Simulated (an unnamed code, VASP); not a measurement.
**Si3N4 in two plane-wave programs**

Aim: how closely do two programs agree when they are given the same cell, functional and k mesh?

Calculated with the unnamed code; plane waves, with VASP 6.6.1 beside it; band structure at r2SCAN.

## (1) Starting point

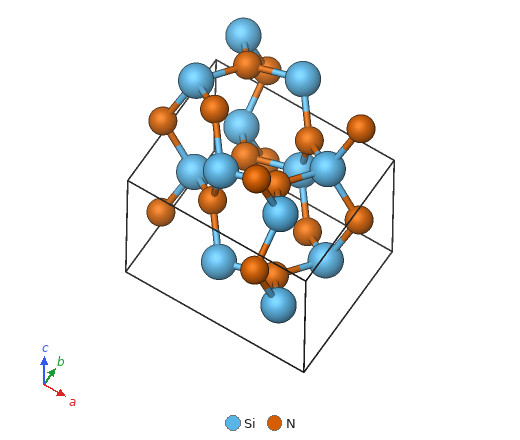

Start, viewed slightly off an axis; silicon blue, nitrogen orange. 1×1×2 cells are drawn.

## (2) VASP: band structure, r2SCAN

Levels along a path test the potential and the projectors away from the mesh points.

Lines of VASP's logs that name or quote its potential files are left out.

File INCAR:

```
SYSTEM = Si3N4
PREC = Accurate
ENCUT = 450
EDIFF = 1E-08
NELM = 100
ISMEAR = 0
SIGMA = 0.01
LREAL = .FALSE.
ALGO = Normal
METAGGA = R2SCAN
LASPH = .TRUE.
NBANDS = 46
LORBIT = 11
LWAVE = .TRUE.
LCHARG = .FALSE.
KPAR = 4
```

File POSCAR:

```
Si3N4
1.0
    7.6044000000      0.0000000000      0.0000000000
   -3.8022000000      6.5856035805      0.0000000000
    0.0000000000      0.0000000000      2.9063000000
Si N
6 8
Direct
    0.7684770000      0.1745570000      0.2500000000
    0.5939200000      0.7684770000      0.7500000000
    0.8254430000      0.5939200000      0.2500000000
    0.2315230000      0.8254430000      0.7500000000
    0.4060800000      0.2315230000      0.2500000000
    0.1745570000      0.4060800000      0.7500000000
    0.0305000000      0.3302400000      0.2500000000
    0.7002600000      0.0305000000      0.7500000000
    0.6697600000      0.7002600000      0.2500000000
    0.9695000000      0.6697600000      0.7500000000
    0.2997400000      0.9695000000      0.2500000000
    0.3302400000      0.2997400000      0.7500000000
    0.6666666667      0.3333333333      0.2500000000
    0.3333333333      0.6666666667      0.7500000000
```

File KPOINTS:

```
Automatic mesh
0
Gamma
3 3 6
0 0 0
```

File KPOINTS_OPT:

```
Line mode
8
Line-mode
Reciprocal
  0.00000000   0.00000000   0.00000000 GAMMA
  0.50000000   0.00000000   0.00000000 M

  0.50000000   0.00000000   0.00000000 M
  0.33333333   0.33333333   0.00000000 K

  0.33333333   0.33333333   0.00000000 K
  0.00000000   0.00000000   0.00000000 GAMMA

  0.00000000   0.00000000   0.00000000 GAMMA
  0.00000000   0.00000000   0.50000000 A

  0.00000000   0.00000000   0.50000000 A
  0.50000000   0.00000000   0.50000000 L

  0.50000000   0.00000000   0.50000000 L
  0.33333333   0.33333333   0.50000000 H

  0.33333333   0.33333333   0.50000000 H
  0.00000000   0.00000000   0.50000000 A

  0.50000000   0.00000000   0.50000000 L
  0.50000000   0.00000000   0.00000000 M

  0.33333333   0.33333333   0.00000000 K
  0.33333333   0.33333333   0.50000000 H
```

PAW data sets: Si_GW and N_GW (PBE family, release 64).

On the command line:

```
mpirun -np 8 vasp_std
```

Numbers of over 12 decimals in the logs are rounded to 6 here.

The program printed:

```text
[banner, memory and clock lines left out]
running    8 mpi-ranks, on    1 nodes
 distrk:  each k-point on    2 cores,    4 groups
 distr:  one band on    1 cores,    2 groups

 POSCAR found type information on POSCAR SiN
 POSCAR found :  2 types and      14 ions
|                                                                             |
|           W    W    AA    RRRRR   N    N  II  N    N   GGGG   !!!           |
|           W    W   A  A   R    R  NN   N  II  NN   N  G    G  !!!           |
|           W    W  A    A  R    R  N N  N  II  N N  N  G       !!!           |
|           W WW W  AAAAAA  RRRRR   N  N N  II  N  N N  G  GGG   !            |
|           WW  WW  A    A  R   R   N   NN  II  N   NN  G    G                |
|           W    W  A    A  R    R  N    N  II  N    N   GGGG   !!!           |
|                                                                             |
|     For optimal performance we recommend to set                             |
|       NCORE = 2 up to number-of-cores-per-socket                            |
|     NCORE specifies how many cores store one orbital (NPAR=cpu/NCORE).      |
|     This setting can greatly improve the performance of VASP for DFT.       |
|     The default, NCORE=1 might be grossly inefficient on modern             |
|     multi-core architectures or massively parallel machines. Do your        |
|     Unfortunately you need to use the default for GW and RPA                |
|     calculations (for HF NCORE is supported but not extensively tested      |
|     yet).                                                                   |
|                                                                             |

|                                                                             |
|               ----> ADVICE to this user running VASP <----                  |
|                                                                             |
|     You enforced a specific xc type in the INCAR file but a different       |
|     [... a line on the potential file left out ...]
|     I HOPE YOU KNOW WHAT YOU ARE DOING!                                     |
|                                                                             |

 LDA part: xc-table for (None), standard interpolation
 POSCAR, INCAR and KPOINTS ok, starting setup
 FFT: planning ... GRIDC
 FFT: planning ... GRID_SOFT
 FFT: planning ... GRID
 WAVECAR not read
 entering main loop
       N       E                     dE             d eps       ncg     rms          rms(c)
DAV:   1     0.348344951777E+03    0.34834E+03   -0.29763E+04  1328   0.122E+03
DAV:   2    -0.142239603271E+03   -0.49058E+03   -0.45281E+03  1888   0.385E+02
DAV:   3    -0.176314495150E+03   -0.34075E+02   -0.33505E+02  1448   0.943E+01
DAV:   4    -0.179098361244E+03   -0.27839E+01   -0.27761E+01  2024   0.367E+01
DAV:   5    -0.179116886071E+03   -0.18525E-01   -0.18501E-01  1490   0.245E+00    0.223E+01
DAV:   6    -0.143261876901E+03    0.35855E+02   -0.38559E+01  1448   0.301E+01    0.694E+00
DAV:   7    -0.143950276895E+03   -0.68840E+00   -0.84180E+00  1952   0.157E+01    0.414E+00
DAV:   8    -0.144118065530E+03   -0.16779E+00   -0.63958E-01  1506   0.577E+00    0.124E+00
DAV:   9    -0.144079686021E+03    0.38380E-01   -0.15648E-01  1632   0.268E+00    0.201E-01
DAV:  10    -0.144081997269E+03   -0.23112E-02   -0.25687E-02  1756   0.829E-01    0.174E-01
DAV:  11    -0.144081719713E+03    0.27756E-03   -0.22989E-03  1560   0.340E-01    0.305E-02
DAV:  12    -0.144081737177E+03   -0.17464E-04   -0.15549E-04  1678   0.921E-02    0.275E-02
DAV:  13    -0.144081731636E+03    0.55411E-05   -0.12191E-04  1672   0.635E-02    0.627E-03
DAV:  14    -0.144081732022E+03   -0.38550E-06   -0.41650E-06  1498   0.129E-02    0.425E-03
DAV:  15    -0.144081732542E+03   -0.52023E-06   -0.14120E-06  1834   0.760E-03    0.137E-03
DAV:  16    -0.144081732402E+03    0.13928E-06   -0.15803E-07  1656   0.338E-03    0.461E-04
DAV:  17    -0.144081732293E+03    0.10965E-06   -0.45789E-08  1284   0.119E-03    0.212E-04
DAV:  18    -0.144081732267E+03    0.25555E-07   -0.36826E-09   976   0.586E-04    0.964E-05
DAV:  19    -0.144081732244E+03    0.23060E-07   -0.36649E-09   824   0.543E-04    0.580E-05
DAV:  20    -0.144081732237E+03    0.73433E-08   -0.17625E-09   804   0.444E-04
   1 F= -.14408173E+03 E0= -.14408173E+03  d E =-.945814E-24
 Start KPOINTS_OPT (optional k-point list driver)
k-point batch [1-12\72]
       N       E                     dE             ncg
DAV:   1     0.528795937010E+04    0.91144E+03     1312
DAV:   2    -0.398816196251E+03   -0.56868E+04     1848
DAV:   3    -0.825473700263E+03   -0.42666E+03     1472
DAV:   4    -0.864695629196E+03   -0.39222E+02     1992
DAV:   5    -0.865090608788E+03   -0.39498E+00     1514
DAV:   6    -0.865129950426E+03   -0.39342E-01     2096
DAV:   7    -0.865130167900E+03   -0.21747E-03     1446
DAV:   8    -0.865130179357E+03   -0.11457E-04     2044
DAV:   9    -0.865130179724E+03   -0.36643E-06     1268
DAV:  10    -0.865130179745E+03   -0.21451E-07     1162
DAV:  11    -0.865130179746E+03   -0.87653E-09      978
[...]
k-point batch [61-72\72]
       N       E                     dE             ncg
DAV:   1     0.469490697904E+04   -0.10190E+05     1360
DAV:   2    -0.637645439705E+03   -0.53326E+04     1896
DAV:   3    -0.100282930460E+04   -0.36518E+03     1472
DAV:   4    -0.103148304530E+04   -0.28654E+02     1920
DAV:   5    -0.103206759710E+04   -0.58455E+00     1502
DAV:   6    -0.103211466119E+04   -0.47064E-01     2032
DAV:   7    -0.103211495291E+04   -0.29172E-03     1478
DAV:   8    -0.103211496846E+04   -0.15542E-04     1976
DAV:   9    -0.103211496883E+04   -0.37166E-06     1332
DAV:  10    -0.103211496885E+04   -0.23844E-07     1122
DAV:  11    -0.103211496885E+04   -0.11876E-08      986
 writing wavefunctions
```

Parts of OUTCAR (step 2):

```text
ion  position               nearest neighbor table
   1  0.768  0.175  0.250-  13 1.73   8 1.74   8 1.74   7 1.74   3 3.00   5 3.00   2 3.05   2 3.05
                             6 3.05   6 3.05
   2  0.594  0.768  0.750-  14 1.73   9 1.74   9 1.74   8 1.74   6 3.00   4 3.00   1 3.05   1 3.05
                             3 3.05   3 3.05
   3  0.825  0.594  0.250-  13 1.73  10 1.74  10 1.74   9 1.74   1 3.00   5 3.00   4 3.05   4 3.05
                             2 3.05   2 3.05
   4  0.232  0.825  0.750-  14 1.73  11 1.74  11 1.74  10 1.74   6 3.00   2 3.00   5 3.05   5 3.05
                             3 3.05   3 3.05
   5  0.406  0.232  0.250-  13 1.73  12 1.74  12 1.74  11 1.74   3 3.00   1 3.00   4 3.05   4 3.05
                             6 3.05   6 3.05
   6  0.175  0.406  0.750-  14 1.73   7 1.74   7 1.74  12 1.74   4 3.00   2 3.00   1 3.05   1 3.05
                             5 3.05   5 3.05
   7  0.031  0.330  0.250-   6 1.74   6 1.74   1 1.74
   8  0.700  0.031  0.750-   1 1.74   1 1.74   2 1.74
   9  0.670  0.700  0.250-   2 1.74   2 1.74   3 1.74
  10  0.969  0.670  0.750-   3 1.74   3 1.74   4 1.74
  11  0.300  0.969  0.250-   4 1.74   4 1.74   5 1.74
  12  0.330  0.300  0.750-   5 1.74   5 1.74   6 1.74
  13  0.667  0.333  0.250-   1 1.73   3 1.73   5 1.73
  14  0.333  0.667  0.750-   4 1.73   6 1.73   2 1.73

  LATTYP: Found a hexagonal cell.
 ALAT       =     7.6044000000
 C/A-ratio  =     0.3821866288

 Subroutine GETGRP returns: Found 12 space group operations
 (whereof  6 operations were pure point group operations)

The static configuration has the point symmetry S_6 .
 The point group associated with its full space group is C_6h.

 Found     12 irreducible k-points:

   k-points           NKPTS =     12   k-points in BZ     NKDIM =     12   number of bands    NBANDS=     46

   dimension x,y,z NGX =    54 NGY =   54 NGZ =   20
   dimension x,y,z NGXF=   108 NGYF=  108 NGZF=   40

   ENCUT  =  450.0 eV  33.07 Ry    5.75 a.u.  13.15 13.15  5.03*2*pi/ulx,y,z

   NELECT =      64.0000    total number of electrons

 k-points in reciprocal lattice and weights: Automatic mesh
   0.00000000  0.00000000  0.00000000       0.019
   0.33333333 -0.00000000  0.00000000       0.111
   0.33333333  0.33333333  0.00000000       0.037
   0.00000000  0.00000000  0.16666667       0.037
   0.33333333 -0.00000000  0.16666667       0.222
   0.33333333  0.33333333  0.16666667       0.074
   0.00000000  0.00000000  0.33333333       0.037
   0.33333333 -0.00000000  0.33333333       0.222
   0.33333333  0.33333333  0.33333333       0.074
   0.00000000  0.00000000  0.50000000       0.019
   0.33333333 -0.00000000  0.50000000       0.111
   0.33333333  0.33333333  0.50000000       0.037

 average (electrostatic) potential at core
       1 -68.3249       2 -68.3249       3 -68.3249       4 -68.3249       5 -68.3249
       6 -68.3249       7 -63.0994       8 -63.0994       9 -63.0994      10 -63.0994
      11 -63.0994      12 -63.0994      13 -62.7156      14 -62.7156

 E-fermi :   6.2769

 k-point     1 :       0.0000    0.0000    0.0000
  band No.  band energies     occupation
    ...
     28       4.8961      2.00000
     29       4.8961      2.00000
     30       5.7347      2.00000
     31       5.7926      2.00000
     32       6.0007      2.00000
     33      11.1810      0.00000
     34      11.4617      0.00000
     35      11.7635      0.00000
     36      11.7635      0.00000
     37      12.1045      0.00000
    ...

 k-point     2 :       0.3333   -0.0000    0.0000
  band No.  band energies     occupation
    ...
     28       4.5247      2.00000
     29       4.8354      2.00000
     30       5.5166      2.00000
     31       5.8225      2.00000
     32       5.9690      2.00000
     33      11.4218      0.00000
     34      11.5403      0.00000
     35      11.7961      0.00000
     36      11.9627      0.00000
     37      12.4206      0.00000
    ...

 k-point     3 :       0.3333    0.3333    0.0000
  band No.  band energies     occupation
    ...
     28       4.5959      2.00000
     29       5.0279      2.00000
     30       5.0279      2.00000
     31       5.9099      2.00000
     32       5.9099      2.00000
     33      11.5397      0.00000
     34      11.7229      0.00000
     35      11.7229      0.00000
     36      12.4594      0.00000
     37      12.4594      0.00000
    ...

  Total       -2.2027636     -2.2027636     -2.3126728      0.0000102      0.0000000      0.0000000
  in kB      -24.2480873    -24.2480873    -25.4579715      0.0001120      0.0000000      0.0000000
  external PRESSURE =     -24.6513820 kB  Pullay stress =       0.0000000 kB

  energy-cutoff  :      450.00
  volume of cell :      145.55
      direct lattice vectors                 reciprocal lattice vectors
     7.604400000  0.000000000  0.000000000     0.131502814  0.075923185  0.000000000
    -3.802200000  6.585603580  0.000000000     0.000000000  0.151846370  0.000000000
     0.000000000  0.000000000  2.906300000     0.000000000  0.000000000  0.344080102

 POSITION                                       TOTAL-FORCE (eV/Angst)
 -----------------------------------------------------------------------------------
      5.18011      1.14956      0.72657         0.005602      0.044865      0.000000
      1.59450      5.06088      2.17972        -0.036053      0.027285     -0.000000
      4.01880      3.91132      0.72657        -0.041656     -0.017581     -0.000000
     -1.37791      5.43604      2.17972        -0.005602     -0.044865     -0.000000
      2.20770      1.52472      0.72657         0.036053     -0.027285      0.000000
     -0.21660      2.67428      2.17972         0.041656      0.017581      0.000000
     -1.02370      2.17483      0.72657         0.007687     -0.019738     -0.000000
      5.20909      0.20086      2.17972         0.020938     -0.003212     -0.000000
      2.43059      4.61163      0.72657         0.013250      0.016527      0.000000
      4.82590      4.41077      2.17972        -0.007687      0.019738     -0.000000
     -1.40689      6.38474      0.72657        -0.020938      0.003212      0.000000
      1.37161      1.97397      2.17972        -0.013250     -0.016527     -0.000000
      3.80220      2.19520      0.72657        -0.000000     -0.000000     -0.000000
     -0.00000      4.39040      2.17972        -0.000000     -0.000000      0.000000
 -----------------------------------------------------------------------------------
    total drift:                                0.000000      0.000000      0.000000

  FREE ENERGIE OF THE ION-ELECTRON SYSTEM (eV)
  ---------------------------------------------------
  free  energy   TOTEN  =      -144.0817322369 eV

  energy  without entropy=     -144.0817322369  energy(sigma->0) =     -144.08173224

 total charge
# of ion       s       p       d       tot
------------------------------------------
    1        0.635   0.940   0.367   1.941
    2        0.635   0.940   0.367   1.941
    3        0.635   0.940   0.367   1.941
    4        0.635   0.940   0.367   1.941
    5        0.635   0.940   0.367   1.941
    6        0.635   0.940   0.367   1.941
    7        1.193   2.679   0.000   3.872
    8        1.193   2.679   0.000   3.872
    9        1.193   2.679   0.000   3.872
   10        1.193   2.679   0.000   3.872
   11        1.193   2.679   0.000   3.872
   12        1.193   2.679   0.000   3.872
   13        1.196   2.691   0.000   3.887
   14        1.196   2.691   0.000   3.887
--------------------------------------------------
tot         13.362  27.095   2.200  42.656

[... 3 further parts left out ...]
```

The run ends at a pressure of -2.47 GPa, with forces up to 0.045 eV/Å.

(Continued in part 2 of 2.)

[Lines on the potential files, build, host, timing and source positions are cut from VASP's logs without a mark.]

[Logs are printed without paths, hosts, clocks, repeated set-up lines and the standing remarks that a program may print on its own settings, such as how far it seeks lower states.]

[Hosts, paths, dates, database ids (printed as entryN), source tags and the programs' standing remarks are cut or masked in the printed files.]
